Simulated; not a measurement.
**Geometry relaxation of C$_{7}$H$_{5}$O$_{2}$Ru (part 1 of 2)**

The run: geometry relaxation of C$_{7}$H$_{5}$O$_{2}$Ru (RuCp(CO)2), multiplicity 4. Method and program: UKS PBE-D4/def2-SVP.

The geometry: PBE-D4/def2-SVP start. Figures and captions count atoms from 1; the log counts them from 0 in places.

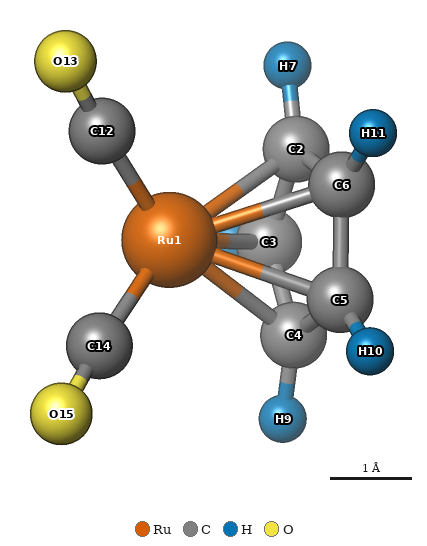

The starting structure (ball-and-stick view, seen at a tilt; atoms are numbered from 1 in the order of the input). Sticks mark near contacts.

Input file:
```yaml
crystal:
  periodic: [false, false, false]
  atoms:
    - {symbol: Ru, position_ang: [0.096606, -0.279628, -0.841755]}
    - {symbol: C, position_ang: [1.218260, -0.087262, 1.128686]}
    - {symbol: C, position_ang: [0.341111, -1.213102, 1.258273]}
    - {symbol: C, position_ang: [-1.005121, -0.750267, 1.092878]}
    - {symbol: C, position_ang: [-0.965147, 0.682489, 0.902334]}
    - {symbol: C, position_ang: [0.406037, 1.091416, 0.924390]}
    - {symbol: H, position_ang: [2.311205, -0.107995, 1.213624]}
    - {symbol: H, position_ang: [0.649131, -2.253947, 1.418186]}
    - {symbol: H, position_ang: [-1.910323, -1.366722, 1.145712]}
    - {symbol: H, position_ang: [-1.832879, 1.341319, 0.778838]}
    - {symbol: H, position_ang: [0.774504, 2.118910, 0.820838]}
    - {symbol: C, position_ang: [1.297747, 0.448144, -2.070977]}
    - {symbol: O, position_ang: [2.052467, 0.966055, -2.795664]}
    - {symbol: C, position_ang: [-1.269956, -0.310847, -2.112344]}
    - {symbol: O, position_ang: [-2.163640, -0.278565, -2.863007]}
basis:
  gaussian: {orbitals: def2-SVP}
magnetization: {spin_polarized: true, initial_magnetization: 3}
hamiltonian: {xc: pbe, dispersion: d4}
scf: {lower_state_search: "off"}
output: {orbitals: {seedname: orbitals}}
relax: {f_tol: 0.03, max_steps: 70}
```

Launch command:
```bash
dft run in.yaml --threads 4 --pin off --events-out ev --progress --plain --max-ram 6963MiB
```

What the program printed:
```
Functional definition: PBE
  name "PBE"
  cite "Perdew, Burke & Ernzerhof, Phys. Rev. Lett. 77, 3865 (1996) doi:10.1103/PhysRevLett.77.3865"
  parent pbe
  parameter kappa = 0.804
  parameter beta = 0.06672455060314922
  exchange = pbe_x(kappa = kappa, mu = beta*pi^2/3)
  correlation = pbe_c(beta = beta)
these checks for a lower state are left out or cut short: stability, starts, cluster_reference, orbital_swaps, neighbouring_geometries, increment
1981 factors; their error is unknown
mean field evaluation 1: about -13980.4808 eV, gradient 5.1e1 eV
mean field evaluation 2: about -13921.7989 eV, gradient 1.1e2 eV
mean field evaluation 4: about -13990.2283 eV, gradient 3.0e1 eV
mean field evaluation 8: about -13994.0338 eV, gradient 1.1e0 eV
mean field evaluation 16: about -13993.9554 eV, gradient 6.7e-2 eV
mean field evaluation 32: about -13993.9555 eV, gradient 7.1e-6 eV
mean field -13993.95546570 eV, -514.2683779207 hartree, gradient 9.6e-6 eV, S^2 3.755484; 0 other end points of the search recorded, 0 dependent functions left out
the calculation of the forces begins
reference -13993.95552873 eV, -514.2683802369 hartree; 41, 38 occupied and 141, 144 virtual orbitals, 1981 factors
relax step   1: F+E_penalty+E_count = -13994.43968005 eV  Δ(F+E_penalty+E_count) = +0.000e0 eV  max|allowed force component| = 3.310e0 eV/Å  Δτ_max = 0.0000 Å  (57 SCF iters, accepted)
these checks for a lower state are left out or cut short: stability, starts, cluster_reference, orbital_swaps, neighbouring_geometries, increment
1981 factors; their error is unknown
mean field -13995.24094370 eV, -514.3156183659 hartree, gradient 1.7e-6 eV, S^2 3.756478; 0 other end points of the search recorded, 0 dependent functions left out
the calculation of the forces begins
reference -13995.24100260 eV, -514.3156205304 hartree; 41, 38 occupied and 141, 144 virtual orbitals, 1981 factors
relax step   2: F+E_penalty+E_count = -13995.75437120 eV  Δ(F+E_penalty+E_count) = -1.315e0 eV  max|allowed force component| = 1.441e0 eV/Å  Δτ_max = 0.1975 Å  (36 SCF iters, accepted)
these checks for a lower state are left out or cut short: stability, starts, cluster_reference, orbital_swaps, neighbouring_geometries, increment
1981 factors; their error is unknown
mean field -13995.32546402 eV, -514.3187244303 hartree, gradient 2.7e-6 eV, S^2 3.756432; 0 other end points of the search recorded, 0 dependent functions left out
the calculation of the forces begins
reference -13995.32552228 eV, -514.3187265716 hartree; 41, 38 occupied and 141, 144 virtual orbitals, 1981 factors
relax step   3: F+E_penalty+E_count = -13995.83992063 eV  Δ(F+E_penalty+E_count) = -8.555e-2 eV  max|allowed force component| = 1.476e0 eV/Å  Δτ_max = 0.1945 Å  (34 SCF iters, accepted)
these checks for a lower state are left out or cut short: stability, starts, cluster_reference, orbital_swaps, neighbouring_geometries, increment
1981 factors; their error is unknown
mean field evaluation 64: about -13995.3706 eV, gradient 2.1e-6 eV
mean field -13995.37061328 eV, -514.3203836351 hartree, gradient 2.1e-6 eV, S^2 3.756452; 0 other end points of the search recorded, 0 dependent functions left out
the calculation of the forces begins
reference -13995.37067196 eV, -514.3203857914 hartree; 41, 38 occupied and 141, 144 virtual orbitals, 1981 factors
relax step   4: F+E_penalty+E_count = -13995.88582701 eV  Δ(F+E_penalty+E_count) = -4.591e-2 eV  max|allowed force component| = 1.670e-1 eV/Å  Δτ_max = 0.0345 Å  (30 SCF iters, accepted)
these checks for a lower state are left out or cut short: stability, starts, cluster_reference, orbital_swaps, neighbouring_geometries, increment
1981 factors; their error is unknown
mean field -13995.37452323 eV, -514.3205273231 hartree, gradient 1.5e-6 eV, S^2 3.756353; 0 other end points of the search recorded, 0 dependent functions left out
the calculation of the forces begins
reference -13995.37458201 eV, -514.3205294833 hartree; 41, 38 occupied and 141, 144 virtual orbitals, 1981 factors
relax step   5: F+E_penalty+E_count = -13995.88990431 eV  Δ(F+E_penalty+E_count) = -4.077e-3 eV  max|allowed force component| = 1.150e-1 eV/Å  Δτ_max = 0.0307 Å  (28 SCF iters, accepted)
these checks for a lower state are left out or cut short: stability, starts, cluster_reference, orbital_swaps, neighbouring_geometries, increment
1981 factors; their error is unknown
mean field -13995.37567065 eV, -514.3205694900 hartree, gradient 2.4e-6 eV, S^2 3.756345; 0 other end points of the search recorded, 0 dependent functions left out
the calculation of the forces begins
reference -13995.37572947 eV, -514.3205716515 hartree; 41, 38 occupied and 141, 144 virtual orbitals, 1981 factors
relax step   6: F+E_penalty+E_count = -13995.89141045 eV  Δ(F+E_penalty+E_count) = -1.506e-3 eV  max|allowed force component| = 6.389e-2 eV/Å  Δτ_max = 0.0204 Å  (25 SCF iters, accepted)
these checks for a lower state are left out or cut short: stability, starts, cluster_reference, orbital_swaps, neighbouring_geometries, increment
1981 factors; their error is unknown
mean field -13995.37656549 eV, -514.3206023747 hartree, gradient 2.1e-6 eV, S^2 3.756302; 0 other end points of the search recorded, 0 dependent functions left out
the calculation of the forces begins
reference -13995.37662430 eV, -514.3206045359 hartree; 41, 38 occupied and 141, 144 virtual orbitals, 1981 factors
relax step   7: F+E_penalty+E_count = -13995.89207716 eV  Δ(F+E_penalty+E_count) = -6.667e-4 eV  max|allowed force component| = 3.417e-2 eV/Å  Δτ_max = 0.0175 Å  (26 SCF iters, accepted)
these checks for a lower state are left out or cut short: stability, starts, cluster_reference, orbital_swaps, neighbouring_geometries, increment
1981 factors; their error is unknown
mean field -13995.37772242 eV, -514.3206448912 hartree, gradient 2.1e-6 eV, S^2 3.756281; 0 other end points of the search recorded, 0 dependent functions left out
the calculation of the forces begins
reference -13995.37778123 eV, -514.3206470525 hartree; 41, 38 occupied and 141, 144 virtual orbitals, 1981 factors
relax step   8: F+E_penalty+E_count = -13995.89250853 eV  Δ(F+E_penalty+E_count) = -4.314e-4 eV  max|allowed force component| = 3.716e-2 eV/Å  Δτ_max = 0.0257 Å  (25 SCF iters, accepted)
these checks for a lower state are left out or cut short: stability, starts, cluster_reference, orbital_swaps, neighbouring_geometries, increment
1981 factors; their error is unknown
mean field evaluation 96: about -13995.4591 eV, gradient 8.7e-4 eV
mean field -13995.37799347 eV, -514.3206548523 hartree, gradient 1.3e-6 eV, S^2 3.756287; 0 other end points of the search recorded, 0 dependent functions left out
the calculation of the forces begins
reference -13995.37805229 eV, -514.3206570136 hartree; 41, 38 occupied and 141, 144 virtual orbitals, 1981 factors
relax step   9: F+E_penalty+E_count = -13995.89255208 eV  Δ(F+E_penalty+E_count) = -4.354e-5 eV  max|allowed force component| = 9.646e-3 eV/Å  Δτ_max = 0.0058 Å  (27 SCF iters, accepted)
```

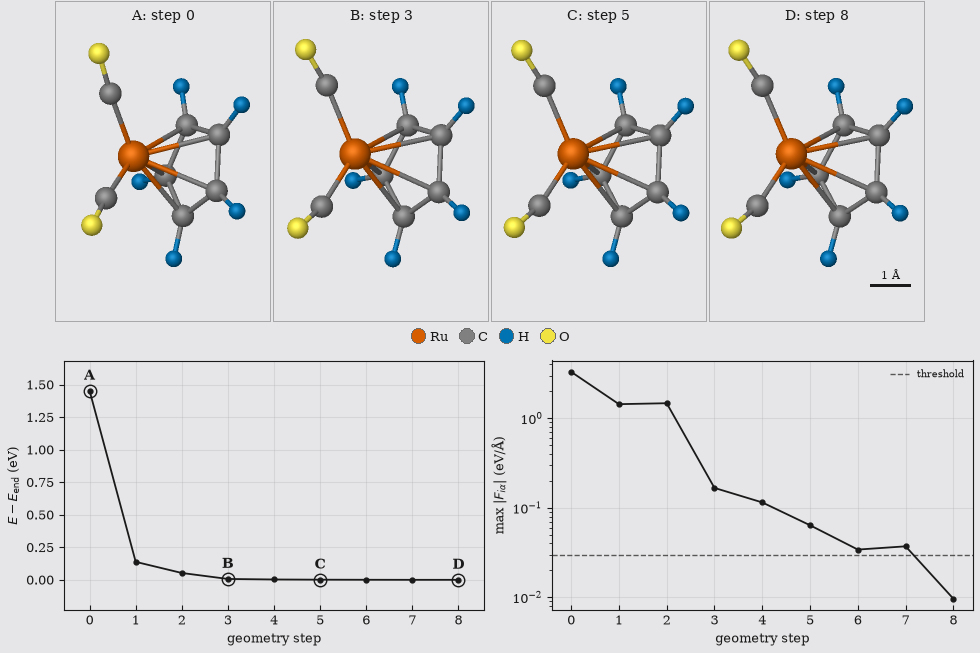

Frames of the relaxation (ball-and-stick view, seen at a tilt) above the curves, on which the letters mark them (the first geometry is step 0 here and step 1 in the log).

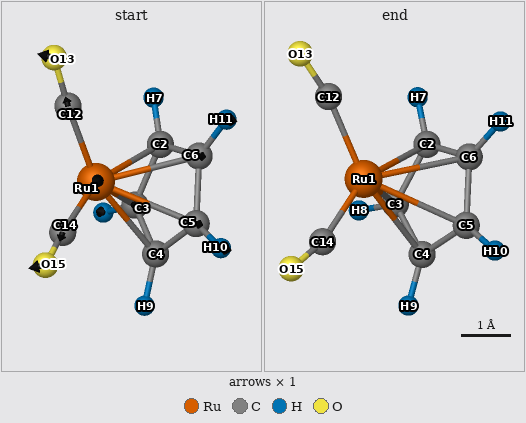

Before (left) and after (right) the relaxation, at one scale (ball-and-stick view, seen at a tilt). The black arrows give the displacements, at true length. The energy falls by 1.453 eV in 8 geometry steps. Largest force component: 3.3 eV/Å at the start, 0.0096 eV/Å at the end. The largest moves after the best rigid fit, 0.37 Å, are those of O13 and O15. By element the largest moves are O 0.37 Å, Ru 0.34 Å, H 0.28 Å, C 0.21 Å. Distances before and after: Ru1–C2 2.275 → 2.497 Å, Ru1–C4 2.276 → 2.494 Å, Ru1–C3 2.311 → 2.478 Å, Ru1–C5 2.257 → 2.411 Å. Among the angles that change: Ru1–C12–O13 176.2° → 165.7°, Ru1–C6–C2 72.1° → 76.5°, Ru1–C4–H9 123.8° → 119.7°. (Atoms are counted from 1 in the order of the input.)

```
Total energy: -13995.89261089 eV, -514.3395666934 hartree
Atom 0 at     0.013255     0.006818    -1.000044 Å, force    -0.001146    -0.000304     0.002956 eV/Å
Atom 1 at     1.211168    -0.045576     1.190359 Å, force     0.003262     0.001077    -0.002160 eV/Å
Atom 2 at     0.334050    -1.180684     1.151170 Å, force     0.000866    -0.001708    -0.000154 eV/Å
Atom 3 at    -1.022503    -0.712031     1.151792 Å, force    -0.003045     0.000399     0.000309 eV/Å
Atom 4 at    -0.985162     0.708175     1.079662 Å, force     0.003423     0.003097    -0.003194 eV/Å
Atom 5 at     0.404190     1.122579     1.102574 Å, force    -0.005603     0.001008     0.001846 eV/Å
Atom 6 at     2.306818    -0.076374     1.211080 Å, force    -0.000261    -0.001704    -0.000003 eV/Å
Atom 7 at     0.647544    -2.232869     1.177173 Å, force    -0.000181     0.000900     0.000302 eV/Å
Atom 8 at    -1.922241    -1.338243     1.139463 Å, force     0.001234    -0.001207     0.000643 eV/Å
Atom 9 at    -1.854513     1.377264     1.059104 Å, force    -0.000324    -0.001072     0.000098 eV/Å
Atom 10 at     0.765171     2.158723     1.101988 Å, force     0.000698    -0.000631     0.000787 eV/Å
Atom 11 at     1.497288     0.469524    -2.113790 Å, force     0.004887     0.000596    -0.006749 eV/Å
Atom 12 at     2.211002     0.715365    -3.008546 Å, force    -0.004245    -0.001061     0.006204 eV/Å
Atom 13 at    -1.451400    -0.400351    -2.160993 Å, force    -0.003680    -0.000078    -0.009646 eV/Å
Atom 14 at    -2.154666    -0.572322    -3.080981 Å, force     0.004115     0.000688     0.008761 eV/Å
Dipole moment:    -0.005283    -0.017357     0.661887 e Å
Checks for a lower state left out: stability, starts, cluster_reference, orbital_swaps, neighbouring_geometries, increment
```

The PBE-D4/def2-SVP relaxation behind this (15 atoms in its input) needed 40 s on 4 threads of Arm Neoverse V2. The host was shared, so the time is rough. The program was a development build.
